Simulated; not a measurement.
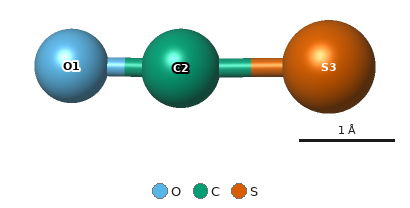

*The structure as given in the input (ball-and-stick view, seen on its broad side; atoms are numbered from 1 in the order of the input).*

**COS: geometry relaxation**

COS, computed with RKS PBE0-D4/def2-TZVP.

Figures and captions count atoms from 1; the log counts them from 0 in places.

### The input
```yaml
crystal:
  periodic: [false, false, false]
  atoms:
    - {symbol: O, position_ang: [0.781493, 0.985358, 1.766656]}
    - {symbol: C, position_ang: [0.054938, 0.109669, 1.944231]}
    - {symbol: S, position_ang: [-0.923371, -1.068193, 2.234466]}
basis:
  gaussian: {orbitals: def2-TZVP}
hamiltonian: {xc: pbe0, dispersion: d4}
relax: {f_tol: 0.005, max_steps: 200}
```

Run on 4 threads of Intel Xeon, 15 GiB of memory available, shared host.

Launch command:
```bash
dft run in.yaml --threads 4 --pin off --events-out ev --progress --plain --max-ram 9574MiB
```

### What the program printed
```
Functional definition: PBE0
  name "PBE0"
  cite "Adamo & Barone, J. Chem. Phys. 110, 6158 (1999) doi:10.1063/1.478522"
  cite "Perdew, Burke & Ernzerhof, Phys. Rev. Lett. 77, 3865 (1996) doi:10.1103/PhysRevLett.77.3865"
  parent pbe
  parameter a = 0.25
  parameter kappa = 0.804
  parameter beta = 0.06672455060314922
  exchange = (1 - a)*pbe_x(kappa = kappa, mu = beta*pi^2/3) + a*exact_x
  correlation = pbe_c(beta = beta)
602 factors; their error is unknown
mean field evaluation 1: about -13910.7390 eV, gradient 4.3e1 eV
mean field evaluation 2: about -13896.2727 eV, gradient 9.3e1 eV
mean field evaluation 4: about -13914.0515 eV, gradient 6.7e0 eV
mean field evaluation 8: about -13914.1980 eV, gradient 1.9e-1 eV
mean field evaluation 16: about -13914.1980 eV, gradient 4.6e-5 eV
mean field -13914.19802210 eV, -511.3373459298 hartree, gradient 4.6e-5 eV, S^2 0.000000; 0 other end points of the search recorded, 0 dependent functions left out
the calculation of the forces begins
reference -13914.19803974 eV, -511.3373465784 hartree; 15, 15 occupied and 84, 84 virtual orbitals, 602 factors
relax step   1: F+E_penalty+E_count = -13914.23702047 eV  Δ(F+E_penalty+E_count) = +0.000e0 eV  max|allowed force component| = 2.248e-1 eV/Å  Δτ_max = 0.0000 Å  (27 SCF iters, accepted)
these checks for a lower state are left out or cut short: starts, cluster_reference, orbital_swaps, neighbouring_geometries, increment
602 factors; their error is unknown
mean field -13914.19878135 eV, -511.3373738320 hartree, gradient 1.8e-5 eV, S^2 0.000000; 0 other end points of the search recorded, 0 dependent functions left out
the calculation of the forces begins
reference -13914.19879900 eV, -511.3373744806 hartree; 15, 15 occupied and 84, 84 virtual orbitals, 602 factors
relax step   2: F+E_penalty+E_count = -13914.23777866 eV  Δ(F+E_penalty+E_count) = -7.582e-4 eV  max|allowed force component| = 1.762e-1 eV/Å  Δτ_max = 0.0025 Å  (32 SCF iters, accepted)
these checks for a lower state are left out or cut short: starts, cluster_reference, orbital_swaps, neighbouring_geometries, increment
602 factors; their error is unknown
mean field evaluation 32: about -13914.2001 eV, gradient 1.7e-5 eV
mean field -13914.20012145 eV, -511.3374230797 hartree, gradient 1.7e-5 eV, S^2 0.000000; 0 other end points of the search recorded, 0 dependent functions left out
the calculation of the forces begins
reference -13914.20013910 eV, -511.3374237282 hartree; 15, 15 occupied and 84, 84 virtual orbitals, 602 factors
relax step   3: F+E_penalty+E_count = -13914.23912574 eV  Δ(F+E_penalty+E_count) = -1.347e-3 eV  max|allowed force component| = 1.376e-1 eV/Å  Δτ_max = 0.0138 Å  (30 SCF iters, accepted)
these checks for a lower state are left out or cut short: starts, cluster_reference, orbital_swaps, neighbouring_geometries, increment
602 factors; their error is unknown
mean field -13914.20032720 eV, -511.3374306407 hartree, gradient 1.8e-5 eV, S^2 0.000000; 0 other end points of the search recorded, 0 dependent functions left out
the calculation of the forces begins
reference -13914.20034485 eV, -511.3374312894 hartree; 15, 15 occupied and 84, 84 virtual orbitals, 602 factors
relax step   4: F+E_penalty+E_count = -13914.23932536 eV  Δ(F+E_penalty+E_count) = -1.996e-4 eV  max|allowed force component| = 2.844e-3 eV/Å  Δτ_max = 0.0022 Å  (32 SCF iters, accepted)
```

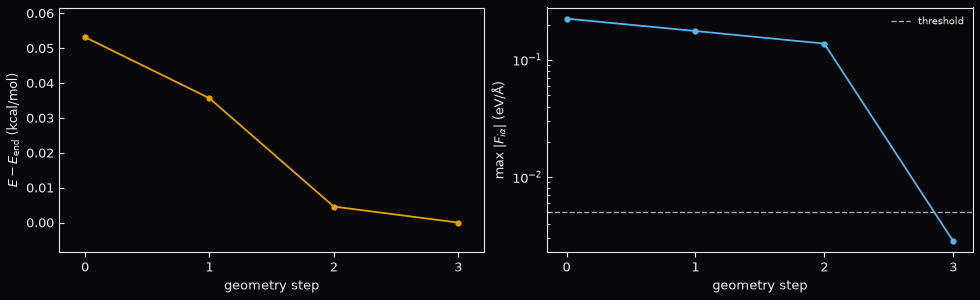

*Progress of the relaxation, step by step (the first geometry is step 0 here and step 1 in the log).*

After 3 geometry steps the energy has fallen by 0.05 kcal/mol. The largest force component goes from 0.22 to 0.0028 eV/Å. C2 moves most after the best rigid fit: 0.014 Å. By element the largest moves are C 0.014 Å, O 0.008 Å, S 0.006 Å. (Atoms are counted from 1 in the order of the input.)

```
602 factors; their error is unknown
mean field -13914.20032720 eV, -511.3374306407 hartree, gradient 1.8e-5 eV, S^2 0.000000; 1 other end points of the search recorded, 0 dependent functions left out
the calculation of the forces begins
reference -13914.20034485 eV, -511.3374312894 hartree; 15, 15 occupied and 84, 84 virtual orbitals, 602 factors
Total energy: -13914.23934302 eV, -511.3388644457 hartree
Atom 0 at     0.780899     0.984440     1.758576 Å, force     0.000208     0.000235    -0.000685 eV/Å
Atom 1 at     0.055970     0.111265     1.958293 Å, force     0.002144     0.002609     0.000501 eV/Å
Atom 2 at    -0.923809    -1.068870     2.228484 Å, force    -0.002352    -0.002844     0.000184 eV/Å
Dipole moment:    -0.092047    -0.110871     0.025356 e Å
```

### Trajectory as extended XYZ (Å, eV, eV/Å), 4 frames, from step=1 to step=4
```
3
Properties=species:S:1:pos:R:3:forces:R:3 step=1 energy=-13914.23702
O     0.7815    0.9854    1.7667    0.0341   0.0381  -0.1304
C     0.0549    0.1097    1.9442   -0.0469  -0.0513   0.2248
S    -0.9234   -1.0682    2.2345    0.0128   0.0132  -0.0944
3
Properties=species:S:1:pos:R:3:forces:R:3 step=2 energy=-13914.23778
O     0.7816    0.9854    1.7652   -0.0045  -0.0079  -0.0995
C     0.0550    0.1098    1.9467   -0.0023   0.0016   0.1762
S    -0.9235   -1.0684    2.2334    0.0067   0.0063  -0.0767
3
Properties=species:S:1:pos:R:3:forces:R:3 step=3 energy=-13914.23913
O     0.7800    0.9833    1.7576    0.1139   0.1376  -0.0142
C     0.0564    0.1119    1.9603   -0.0937  -0.1136  -0.0043
S    -0.9234   -1.0684    2.2275   -0.0202  -0.0240   0.0186
3
Properties=species:S:1:pos:R:3:forces:R:3 step=4 energy=-13914.23933
O     0.7809    0.9844    1.7586    0.0002   0.0002  -0.0007
C     0.0560    0.1113    1.9583    0.0021   0.0026   0.0005
S    -0.9238   -1.0689    2.2285   -0.0024  -0.0028   0.0002
```

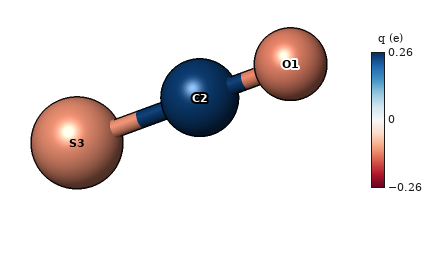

*Mulliken charges, as the colour of each atom (ball-and-stick view, seen at a tilt; atoms are numbered from 1 in the order of the input; Mulliken charges depend strongly on the basis).*

By element: O −0.13, C +0.25 and S −0.12 e.

### Key numbers

- outcome: converged
- total energy: −13914.2393 eV
- mean-field energy: −13914.2003 eV
- dispersion energy: −0.0390 eV
- SCF solution under orbital rotations: stable
- largest force (length of the vector) at the end: 0.004 eV/Å
- dipole moment: 0.70 D
- wall time: 1.5 s (CPU time 4.8 s)
- peak memory: 0.43 GiB
